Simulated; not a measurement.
## The substitutional impurity P_O in SnO2 (P4_2/mnm) at charge 0

Aim: the structure, spin and electronic states of P_O in SnO2 (P4_2/mnm) with charge 0. The model is a cell of 72 host atoms with 1 O taken out and 1 P put in.

Main program and level: unnamed code; plane-wave PAW DFT, r2SCAN; relaxation and single points of a defect supercell.

### Step 1. The structure

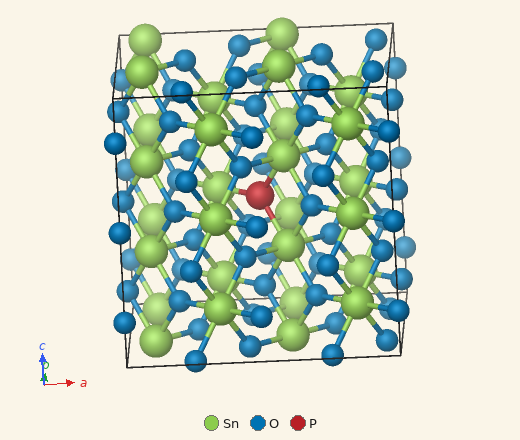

The cell as given, slightly off an axis (tin green, oxygen blue, phosphorus red). Bonds to atoms that aren't drawn are left out. Some periodic images of atoms are drawn too.

The cell holds 72 atoms: 24 Sn, 47 O and 1 P. Cell: a = 9.516 Å, b = 9.516 Å, c = 9.602 Å, α = 90.0°, β = 90.0°, γ = 90.0°. It derives from SnO2 (space group P4_2/mnm). Nearest the centre at fractional (0.403, 0.597, 0.500): P28 at 0.00 Å, Sn25 at 2.06 Å, Sn62 at 2.07 Å, Sn68 at 2.07 Å, O45 at 2.61 Å, O65 at 2.92 Å, O71 at 2.92 Å, O30 at 2.92 Å.

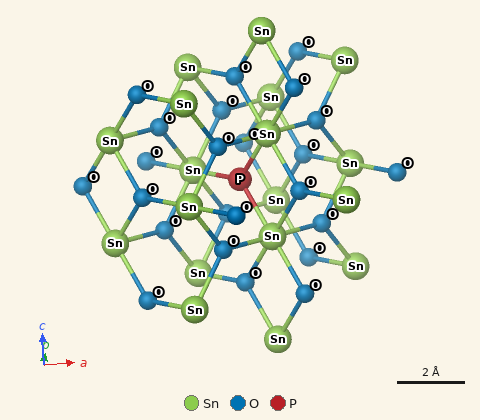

The atoms within 5 Å of the centre.

Structure file:

```xyz
72
Lattice="9.5155 0.0000 0.0000 0.0000 9.5155 0.0000 0.0000 0.0000 9.6020" Properties=species:S:1:pos:R:3 pbc="T T T"
Sn    2.3789    2.3789    1.6003
Sn    0.0000    0.0000    0.0000
O     0.9233    3.8345    1.6003
O     3.8345    0.9233    1.6003
O     1.4556    1.4556    0.0000
O     3.3022    3.3022    0.0000
Sn    2.3789    2.3789    4.8010
Sn    0.0000    0.0000    3.2007
O     0.9233    3.8345    4.8010
O     3.8345    0.9233    4.8010
O     1.4556    1.4556    3.2007
O     3.3022    3.3022    3.2007
Sn    2.3789    2.3789    8.0017
Sn    0.0000    0.0000    6.4014
O     0.9233    3.8345    8.0017
O     3.8345    0.9233    8.0017
O     1.4556    1.4556    6.4014
O     3.3022    3.3022    6.4014
Sn    2.3789    7.1366    1.6003
Sn    0.0000    4.7578    0.0000
O     0.9233    8.5922    1.6003
O     3.8345    5.6810    1.6003
O     1.4556    6.2134    0.0000
O     3.3022    8.0599    0.0000
Sn    2.3789    7.1366    4.8010
Sn    0.0000    4.7578    3.2007
O     0.9233    8.5922    4.8010
P     3.8345    5.6810    4.8010
O     1.4556    6.2134    3.2007
O     3.3022    8.0599    3.2007
Sn    2.3789    7.1366    8.0017
Sn    0.0000    4.7578    6.4014
O     0.9233    8.5922    8.0017
O     3.8345    5.6810    8.0017
O     1.4556    6.2134    6.4014
O     3.3022    8.0599    6.4014
Sn    7.1366    2.3789    1.6003
Sn    4.7578    0.0000    0.0000
O     5.6810    3.8345    1.6003
O     8.5922    0.9233    1.6003
O     6.2134    1.4556    0.0000
O     8.0599    3.3022    0.0000
Sn    7.1366    2.3789    4.8010
Sn    4.7578    0.0000    3.2007
O     5.6810    3.8345    4.8010
O     8.5922    0.9233    4.8010
O     6.2134    1.4556    3.2007
O     8.0599    3.3022    3.2007
Sn    7.1366    2.3789    8.0017
Sn    4.7578    0.0000    6.4014
O     5.6810    3.8345    8.0017
O     8.5922    0.9233    8.0017
O     6.2134    1.4556    6.4014
O     8.0599    3.3022    6.4014
Sn    7.1366    7.1366    1.6003
Sn    4.7578    4.7578    0.0000
O     5.6810    8.5922    1.6003
O     8.5922    5.6810    1.6003
O     6.2134    6.2134    0.0000
O     8.0599    8.0599    0.0000
Sn    7.1366    7.1366    4.8010
Sn    4.7578    4.7578    3.2007
O     5.6810    8.5922    4.8010
O     8.5922    5.6810    4.8010
O     6.2134    6.2134    3.2007
O     8.0599    8.0599    3.2007
Sn    7.1366    7.1366    8.0017
Sn    4.7578    4.7578    6.4014
O     5.6810    8.5922    8.0017
O     8.5922    5.6810    8.0017
O     6.2134    6.2134    6.4014
O     8.0599    8.0599    6.4014
```

The host's dielectric constants go in as inputs: (4.60, 4.60, 4.91) for the electrons alone, (13.48, 13.48, 10.42) with the ions, from a response run on this crystal (DFPT, PBEsol) at that run's own cell.

The cell's shortest repeat is 9.5 Å.

Spin is on, and the cell's moment is fixed at 1 μB.

### Step 2. Relaxation, r2SCAN

Random displacements of about 0.05 Å break the site symmetry at the start, so that the relaxation can reach a distorted minimum if there is one. Forces are taken at one point at (¼, ¼, ¼). The electron count is odd, so at least one spin is unpaired; this run locks the moment at 1 μB.

q0_M1.relax/input.yaml reads:

```yaml
crystal:
  lattice:
    - [4.75775154, 0.0, 0.0]
    - [0.0, 4.75775154, 0.0]
    - [0.0, 0.0, 3.20068146]
  atoms:
    - { symbol: Sn, position: [0.5, 0.5, 0.5] }
    - { symbol: Sn, position: [0.0, 0.0, 0.0] }
    - { symbol: O, position: [0.19405723, 0.80594277, 0.5] }
    - { symbol: O, position: [0.80594277, 0.19405723, 0.5] }
    - { symbol: O, position: [0.30594277, 0.30594277, 0.0] }
    - { symbol: O, position: [0.69405723, 0.69405723, 0.0] }
  supercell: [2, 2, 3]
  defects: [{ substitution: { at: 27, symbol: P } }]
basis:
  ecutwfc: 500
  xc_grid: 2
hamiltonian:
  xc: r2scan
  pseudopotentials: { kind: paw, paw: { folder: soft_1 } }
kpoints:
  mp_grid: { grid: [1, 1, 1], shift: [0.25, 0.25, 0.25] }
magnetization:
  spin_polarized: true
  initial_magnetization: 1
  spin_locking: { lock_magnetization: hard }
scf:
  occupations: { method: fixed }
  max_iter: 60
output:
  forces: true
  charged_corrections: { epsilon: [4.6, 4.6, 4.91], static_epsilon: [13.48, 13.48, 10.42] }
relax:
  f_tol: 0.02
  max_steps: 80
  random_displacement: { amplitude: 0.05, seed: 4369 }
checkpoint:
  write: "../q0_M1.relax.run"
  compress: false
  write_wavefunctions: true
  write_every: 100000
```

Run with:

```
dft run input.yaml --threads 4 --pin off --max-ram 15073MiB --backend cpu --events-out ev --progress --plain --runs-dir out
```

Numbers of over 12 decimals in the logs are rounded to 6 here.

Log:

```text
[... repeated set-up lines and file paths are left out, and long positions are rounded to six places ...]
Warning: This run holds its total moment fixed (magnetization.spin_locking.lock_magnetization: hard) and mixes its density by anderson or broyden (scf.mixing.algorithm, typed or taken by auto). [...]
Engine: dft, x86_64-unknown-linux-gnu
Pseudopotentials: kind: paw
Pseudopotential: Sn, paw, valence charge 14, recommended cutoff 500 eV (meta_gga), soft_1/Sn.paw
Pseudopotential: O, paw, valence charge 6, recommended cutoff 500 eV (meta_gga), soft_1/O.paw
Pseudopotential: P, paw, valence charge 5, recommended cutoff 500 eV (meta_gga), soft_1/P.paw
Functional definition: r2SCAN
  parameter k0 = 0.174
  parameter k1 = 0.065
  parameter a1 = 4.9479
  exchange = r2scan_x(k0 = k0, k1 = k1, a1 = a1)
  correlation = r2scan_c
Crystal: 72 atoms, lattice volume = 869.415 Å³
Basis set: ecut = 500 eV, 22119 PW (Γ), exchange–correlation on 144×144×144 points (8 copies of the dense FFT grid, shifted against one another)
Bands: 384, of which v1, the nominal top of the filled ones, is band 312 counted from 1 (311 counted from 0)
Symmetry: 1 space group operations
k-points: 1
Non-local potential: Sn, projectors of the file, l = 0: 2, l = 1: 2, l = 2: 2, l = 3: 1
Non-local potential: O, projectors of the file, l = 0: 2, l = 1: 2, l = 2: 1
Non-local potential: P, projectors of the file, l = 0: 2, l = 1: 2, l = 2: 1
PAW form: soft (Blöchl's): semilocal exchange-correlation on the pseudo side does not see the compensation charge
PAW frozen core: Sn, regenerated for the run's functional (the file was generated under x = pbe(κ = 0.804, μ = 0.219515), c = pbe(β = 0.066725))
PAW frozen core: O, regenerated for the run's functional (the file was generated under x = pbe(κ = 0.804, μ = 0.219515), c = pbe(β = 0.066725))
PAW frozen core: P, regenerated for the run's functional (the file was generated under x = pbe(κ = 0.804, μ = 0.219515), c = pbe(β = 0.066725))
PAW one-centre angular grid: Sn, 590 points (default); XC on 160 Gauss nodes
PAW one-centre angular grid: O, 302 points (default); XC on 160 Gauss nodes
PAW one-centre angular grid: P, 302 points (default); XC on 160 Gauss nodes
Initial density: superposition of atomic densities (chi_scale 0.1, normalization cell, long waves kept (reshape's long-wave potential 0.46 eV rms))
Starting moments: Σ|m| = 1 μB on 72 of 72 sites
Initial wavefunctions: pseudopotential atomic-orbital guess
Functional: x = r2scan, c = r2scan; τ floored in thin density (d = 2e-4 eV/Å³)
SCF iter   1: F=—  HF=-172416.966421 eV  |F-HF|=—  |Δ(HF+E_count)|=         —  Δρ=4.13e-2 (↑4.13e-2 ↓4.10e-2)  dr2=6.16e1  dr2_τ=1.47e0  dr2_m=8.92e-2  M=1.000 μB ∫|m|=1.061 μB  β_m=1.20  ethr=3.10e-3  ⟨swp⟩=6.0  Hψ=2944  notcnv=0  defer=134
preconditioner: auto → Resta (q_TF=auto, 2.581 Å⁻¹)  ε∞=3.3  [insulator: Δε(μ)=0.222 eV  Ē_g=20.899 eV  n_scr=250 (ndim 8)  ℏωp=31.4 eV  f_vac=0.000  ε∞_Penn≈3.3]
spin=Collinear: Resta preconditioning applied to the charge; magnetization (m = ρ↑ − ρ↓) channel mixes plain (no charge-response kernel on spin).
SCF iter   2: F=—  HF=-172411.031094 eV  |F-HF|=—  |Δ(HF+E_count)|=    5.94e0  Δρ=2.77e-2 (↑2.72e-2 ↓2.77e-2)  dr2=2.20e1  dr2_τ=1.26e-1  dr2_m=1.23e-1  M=1.000 μB ∫|m|=1.208 μB  β_m=1.20  ethr=3.10e-3  ⟨swp⟩=2.0  Hψ=1127  notcnv=0  defer=141  κ⁻¹=1.0e0(r=1)
SCF iter   3: F=—  HF=-172410.879113 eV  |F-HF|=—  |Δ(HF+E_count)|=   1.52e-1  Δρ=1.47e-2 (↑1.45e-2 ↓1.47e-2)  dr2=4.07e0  dr2_τ=5.44e-2  dr2_m=8.33e-2  M=1.000 μB ∫|m|=1.257 μB  β_m=1.20  ethr=3.10e-3  ⟨swp⟩=2.5  Hψ=1059  notcnv=0  defer=141  κ⁻¹=1.4e-1(r=2)
SCF iter   4: F=—  HF=-172411.252571 eV  |F-HF|=—  |Δ(HF+E_count)|=   3.73e-1  Δρ=8.30e-3 (↑8.30e-3 ↓8.21e-3)  dr2=1.14e0  dr2_τ=2.24e-2  dr2_m=5.58e-3  M=1.000 μB ∫|m|=1.205 μB  β_m=1.20  ethr=6.53e-4  ⟨swp⟩=2.5  Hψ=1044  notcnv=0  defer=141  κ⁻¹=2.5e-2(r=3)
SCF iter   5: F=—  HF=-172411.385425 eV  |F-HF|=—  |Δ(HF+E_count)|=   1.33e-1  Δρ=2.88e-3 (↑2.83e-3 ↓2.88e-3)  dr2=1.53e-1  dr2_τ=3.80e-3  dr2_m=1.55e-3  M=1.000 μB ∫|m|=1.169 μB  β_m=1.20  ethr=1.84e-4  ⟨swp⟩=2.5  Hψ=783  notcnv=0  defer=141  κ⁻¹=6.3e-3(r=4)
SCF iter   6: F=—  HF=-172411.426381 eV  |F-HF|=—  |Δ(HF+E_count)|=   4.10e-2  Δρ=9.81e-4 (↑9.76e-4 ↓9.81e-4)  dr2=1.89e-2  dr2_τ=4.29e-4  dr2_m=3.43e-4  M=1.000 μB ∫|m|=1.160 μB  β_m=1.20  ethr=2.46e-5  ⟨swp⟩=2.5  Hψ=926  notcnv=0  defer=141  κ⁻¹=5.4e-4(r=5)
SCF iter   7: F=—  HF=-172411.434251 eV  |F-HF|=—  |Δ(HF+E_count)|=   7.87e-3  Δρ=5.44e-4 (↑5.19e-4 ↓5.44e-4)  dr2=4.53e-3  dr2_τ=1.19e-4  dr2_m=3.94e-5  M=1.000 μB ∫|m|=1.167 μB  β_m=1.20  ethr=3.04e-6  ⟨swp⟩=3.0  Hψ=1187  notcnv=0  defer=141  κ⁻¹=1.3e-4(r=6)
SCF iter   8: F=—  HF=-172411.437924 eV  |F-HF|=—  |Δ(HF+E_count)|=   3.67e-3  Δρ=2.28e-4 (↑2.26e-4 ↓2.28e-4)  dr2=9.29e-4  dr2_τ=2.10e-5  dr2_m=9.17e-6  M=1.000 μB ∫|m|=1.166 μB  β_m=1.20  ethr=7.28e-7  ⟨swp⟩=2.0  Hψ=1391  notcnv=0  defer=141  κ⁻¹=1.7e-5(r=7)
SCF iter   9: F=—  HF=-172411.438297 eV  |F-HF|=—  |Δ(HF+E_count)|=   3.73e-4  Δρ=9.24e-5 (↑8.89e-5 ↓9.24e-5)  dr2=2.08e-4  dr2_τ=2.72e-6  dr2_m=1.74e-6  M=1.000 μB ∫|m|=1.165 μB  β_m=1.20  ethr=1.49e-7  ⟨swp⟩=2.0  Hψ=921  notcnv=0  defer=141  κ⁻¹=4.1e-6(r=8)
SCF iter  10: F=—  HF=-172411.438351 eV  |F-HF|=—  |Δ(HF+E_count)|=   5.45e-5  Δρ=2.92e-5 (↑2.90e-5 ↓2.92e-5)  dr2=2.05e-5  dr2_τ=3.08e-7  dr2_m=5.79e-7  M=1.000 μB ∫|m|=1.165 μB  β_m=1.20  ethr=3.34e-8  ⟨swp⟩=2.0  Hψ=1281  notcnv=0  defer=141  κ⁻¹=2.2e-6(r=8)
SCF iter  11: F=-172411.438358 eV  HF=-172411.438357 eV  |F-HF|=1.00e-6  |Δ(HF+E_count)|=   5.70e-6  Δρ=1.68e-5 (↑1.68e-5 ↓1.67e-5)  dr2=6.04e-6  dr2_τ=1.22e-7  dr2_m=2.47e-8  M=1.000 μB ∫|m|=1.165 μB  ethr=1.61e-9  ⟨swp⟩=4.0  Hψ=2311  notcnv=0
SCF 1 converged in 11 iterations: F = -172411.438358 eV  dr2 = 6.04e-6
  greatest PAW one-centre occupation: 0.996 electrons in one spin orbital (limit 2), on the Sn atom at site 13 (counted from 0), in its partial waves of l = 2
relax step   1: F+E_penalty+E_count = -172411.43835813 eV  Δ(F+E_penalty+E_count) = +0.000e0 eV  max|allowed force component| = 9.654e0 eV/Å  Δτ_max = 0.0000 Å  (11 SCF iters, dr2 threshold 1.00e-5 eV, accepted)
[... the SCF cycles and remarks between the steps are left out from here to the last step ...]
relax step   2: F+E_penalty+E_count = -172415.48143352 eV  Δ(F+E_penalty+E_count) = -4.043e0 eV  max|allowed force component| = 2.466e0 eV/Å  Δτ_max = 0.1911 Å  (7 SCF iters, dr2 threshold 1.00e-4 eV, accepted)
[...]
relax step  11: F+E_penalty+E_count = -172416.94768717 eV  Δ(F+E_penalty+E_count) = +5.028e-3 eV  max|allowed force component| = 2.998e-1 eV/Å  Δτ_max = 0.1958 Å  (9 SCF iters, dr2 threshold 1.23e-6 eV, rejected (line search))
relax step  12: F+E_penalty+E_count = -172416.95414897 eV  Δ(F+E_penalty+E_count) = -1.434e-3 eV  max|allowed force component| = 8.081e-2 eV/Å  Δτ_max = 0.0716 Å  (10 SCF iters, accepted)
relax step  13: F+E_penalty+E_count = -172416.95491360 eV  Δ(F+E_penalty+E_count) = -7.646e-4 eV  max|allowed force component| = 1.122e-1 eV/Å  Δτ_max = 0.0397 Å  (7 SCF iters, dr2 threshold 6.53e-6 eV, accepted)
relax step  14: F+E_penalty+E_count = -172416.95463395 eV  Δ(F+E_penalty+E_count) = +2.796e-4 eV  max|allowed force component| = 2.041e-1 eV/Å  Δτ_max = 0.1119 Å  (7 SCF iters, dr2 threshold 1.26e-5 eV, rejected (line search))
relax step  15: F+E_penalty+E_count = -172416.95794111 eV  Δ(F+E_penalty+E_count) = -3.028e-3 eV  max|allowed force component| = 7.087e-2 eV/Å  Δτ_max = 0.0560 Å  (9 SCF iters, accepted)
relax step  16: F+E_penalty+E_count = -172416.95956319 eV  Δ(F+E_penalty+E_count) = -1.622e-3 eV  max|allowed force component| = 5.712e-3 eV/Å  Δτ_max = 0.0451 Å  (7 SCF iters, dr2 threshold 2.00e-6 eV, accepted)
iter 1 solved again at ethr=1.05e-10 eV; its pass at ethr=3.10e-3 eV (dr2=6.56e-7 eV) is discarded
SCF iter   1: F=—  HF=-172416.959562 eV  |F-HF|=—  |Δ(HF+E_count)|=         —  Δρ=6.23e-6 (↑5.95e-6 ↓6.23e-6)  dr2=6.56e-7  dr2_τ=1.73e-8  dr2_m=1.06e-8  M=1.000 μB ∫|m|=1.158 μB  β_m=1.20  ethr=1.05e-10  ⟨swp⟩=1.0  Hψ=1918  notcnv=0  defer=139
SCF iter   2: F=—  HF=-172416.959563 eV  |F-HF|=—  |Δ(HF+E_count)|=   5.98e-7  Δρ=4.46e-6 (↑4.38e-6 ↓4.46e-6)  dr2=3.61e-7  dr2_τ=8.30e-9  dr2_m=5.54e-10  M=1.000 μB ∫|m|=1.158 μB  β_m=1.20  ethr=1.05e-10  ⟨swp⟩=2.0  Hψ=1172  notcnv=0  defer=139  κ⁻¹=1.0e0(r=1)
SCF iter   3: F=—  HF=-172416.959563 eV  |F-HF|=—  |Δ(HF+E_count)|=   6.52e-7  Δρ=2.05e-6 (↑2.05e-6 ↓2.00e-6)  dr2=9.10e-8  dr2_τ=1.43e-9  dr2_m=6.36e-10  M=1.000 μB ∫|m|=1.158 μB  β_m=1.20  ethr=1.61e-11  ⟨swp⟩=2.5  Hψ=2657  notcnv=0  κ⁻¹=6.8e-2(r=2)
SCF iter   4: F=-172416.959563 eV  HF=-172416.959563 eV  |F-HF|=3.46e-9  |Δ(HF+E_count)|=   1.10e-7  Δρ=1.03e-6 (↑1.02e-6 ↓1.03e-6)  dr2=2.65e-8  dr2_τ=3.54e-10  dr2_m=2.05e-10  M=1.000 μB ∫|m|=1.158 μB  ethr=1.46e-11  ⟨swp⟩=4.0  Hψ=2169  notcnv=0
SCF 17 converged in 4 iterations: F = -172416.959563 eV  dr2 = 2.65e-8
relax step  17: F+E_penalty+E_count = -172416.95956347 eV  Δ(F+E_penalty+E_count) = -2.741e-7 eV  max|allowed force component| = 6.601e-3 eV/Å  Δτ_max = 0.0000 Å  (4 SCF iters, accepted)
NSCF: frozen V_eff on 1 k-points
the band table was solved once a step of the walk had ended and its energy, with any forces and stress, was formed, with the checks that follow a solve (3284 applications of the Hamiltonian). They found nothing against the state; [...]
iter 1 solved again at ethr=4.26e-12 eV; its pass at ethr=3.10e-3 eV (dr2=2.65e-8 eV) is discarded
SCF iter   1: F=—  HF=-172416.959563 eV  |F-HF|=—  |Δ(HF+E_count)|=         —  Δρ=1.03e-6 (↑1.02e-6 ↓1.03e-6)  dr2=2.65e-8  dr2_τ=3.54e-10  dr2_m=2.05e-10  M=1.000 μB ∫|m|=1.158 μB  β_m=1.20  ethr=4.26e-12  ⟨swp⟩=1.0  Hψ=2134  notcnv=0
SCF iter   2: F=-172416.959563 eV  HF=-172416.959563 eV  |F-HF|=3.17e-9  |Δ(HF+E_count)|=   2.27e-9  Δρ=7.39e-7 (↑7.36e-7 ↓7.39e-7)  dr2=1.48e-8  dr2_τ=8.78e-11  dr2_m=8.96e-12  M=1.000 μB ∫|m|=1.158 μB  ethr=4.25e-12  ⟨swp⟩=2.5  Hψ=1400  notcnv=0
SCF 18 converged in 2 iterations: F = -172416.959563 eV  dr2 = 1.48e-8
NSCF: frozen V_eff on 1 k-points
the band table was solved once a step of the walk had ended and its energy, with any forces and stress, was formed, with the checks that follow a solve (2418 applications of the Hamiltonian). They found nothing against the state; [...]
SCF converged after 2 iterations
Stability not checked: this state was not tested for a lower state beside it, because the mixer in use, unlike msr1, does not test its closes by its own steps (another_mixer; see scf.mixing.algorithm and scf.lower_state_search)
Magnetization: 1.0000 μB (312.0000 up, 311.0000 down)
Absolute magnetization: 1.1646 μB (∫|ρ↑−ρ↓|, with the PAW one-centre terms)
Spin contamination: 0.0092 ħ² per cell (⟨S²⟩ above its minimum at these occupations)
Per-site moments (μB) at R_I (Å): [(0.000485831, 0.840197), (-1.889279881356532e-5, 0.839017), (-0.000155301, 0.851590), [... 69 left out ...]
Free energy (F): -172416.959563 eV
Harris-Foulkes:  -172416.959563 eV  (|F-HF|=3.17e-9)
Internal energy: -172416.959563 eV  (E = F + TS)
E sigma→0 (E₀):  -172416.959563 eV
Fermi energy:    9.823116 (↑ 9.823116, ↓ 9.625932) eV
--- Per-component energies (eV) ---
  E_band       = -1817.329791
  E_kinetic    = 12177.663027
  E_local      = -38277.718562  (includes V_loc(G=0)·N_el)
  E_nonlocal   = 5960.924535
  E_hartree    = 17544.861172
  E_xc         = -6159.677821
  E_vxc        = -6883.896870  (∫ρ·V_xc dr)
  E_paw        = -113925.305340  (= ΣΔE_a)
  E_vpaw       = -10313.651759  (= ΣTr[D̂ρ^β])
  E_aug_tail   = 0.014830  (compensation charges beyond the density's cutoff)
  E_vtau       = 429.613181  (kinetic-family band-sum trace: ∫τ·v_τ [+ j·A + Jᵃ·Aᵃ] dr)
  E_ewald      = -49753.777038
  E_core_change = 16.055634  (= ΣΔE_core)
  E_smearing   = -0.000000  (= −TS)
  E_closure    = -0.000000  (closes the sum)
  Σ components = -172416.959563   (vs F -172416.959563, Δ=0.00e0)
--- Forces (eV/Å), atoms counted from 1 ---
  atom   1  Sn    -0.00016184     0.00040481     0.00046740
  atom   2  Sn    -0.00096900    -0.00045777     0.00048869
  [... 22 atoms left out ...]
  atom  25  Sn     0.00653793    -0.00268946    -0.00003883
  [... 2 atoms left out ...]
  atom  28  P     -0.00379864    -0.00272563     0.00022986
  atom  29  O     -0.00170698     0.00108026    -0.00025041
  [... 5 atoms left out ...]
  atom  35  O     -0.00159160     0.00084966     0.00083165
  atom  36  O      0.00005642    -0.00132524    -0.00083748
  [... 8 atoms left out ...]
  atom  45  O      0.00181667    -0.00008085     0.00014684
  [... 16 atoms left out ...]
  atom  62  Sn    -0.00098097     0.00172759    -0.00073758
  [... 2 atoms left out ...]
  atom  65  O     -0.00060478     0.00118473    -0.00016385
  [... 2 atoms left out ...]
  atom  68  Sn    -0.00140451     0.00262236    -0.00008611
  [... 2 atoms left out ...]
  atom  71  O      0.00002790     0.00116018    -0.00013265
  [... 1 atom left out ...]
  max |Σ_I F_I| component: 1.38e-3 eV/Å
--- Band table (eV) ---
  k-point 0 ↑: bands = ["-12.8234", "-12.6020", "-12.5281", "-12.4905", [... 376 left out ...] "20.8699", "20.9605", "21.0219", "21.0438"]
  k-point 0 ↓: bands = ["-12.8227", "-12.6017", "-12.5278", "-12.4892", [... 376 left out ...] "20.9371", "21.0068", "21.0436", "21.0887"]
--- Relaxed structure (17 steps of the walk, 15 accepted, 0 SCFs on fresh bases) ---
  F+E_penalty+E_count = -172416.95956347 eV   max|allowed force component| = 6.601e-3 eV/Å
  atoms:
    - { symbol: Sn, position: [0.250727, 0.247141, 0.166370] }
    - { symbol: Sn, position: [0.003170, -0.003446, 0.000483] }
    [... 22 atoms left out ...]
    - { symbol: Sn, position: [0.228835, 0.777730, 0.500481] }
    [... 2 atoms left out ...]
    - { symbol: P, position: [0.375326, 0.584124, 0.500485] }
    - { symbol: O, position: [0.138487, 0.665825, 0.329968] }
    [... 5 atoms left out ...]
    - { symbol: O, position: [0.138427, 0.665889, 0.671034] }
    - { symbol: O, position: [0.340291, 0.856487, 0.670244] }
    [... 8 atoms left out ...]
    - { symbol: O, position: [0.608068, 0.397786, 0.500474] }
    [... 16 atoms left out ...]
    - { symbol: Sn, position: [0.514720, 0.486697, 0.323402] }
    [... 2 atoms left out ...]
    - { symbol: O, position: [0.659688, 0.649230, 0.332398] }
    [... 2 atoms left out ...]
    - { symbol: Sn, position: [0.514771, 0.486794, 0.677558] }
    [... 2 atoms left out ...]
    - { symbol: O, position: [0.659740, 0.649265, 0.668656] }
    [... 1 atom left out ...]
```

Run time: 10 min. Hardware: 4 threads of Intel Xeon Platinum 8559C (Emerald Rapids), shared host; peak memory 5 GiB; 39 min of CPU time.

[end of part 1 of 2]

[Logs are printed without paths, hosts, clocks, repeated set-up lines and the standing remarks that a program may print on its own settings, such as how far it seeks lower states.]

[Hosts, paths, dates, database ids (printed as entryN), source tags and the programs' standing remarks are cut or masked in the printed files.]

[A defect's name tells the site on which it was built; relaxed atoms can leave that site.]

[For some hosts the program warned that the k-mesh of the response run may be too coarse for force constants and the static dielectric constant; such warnings are not shown here.]
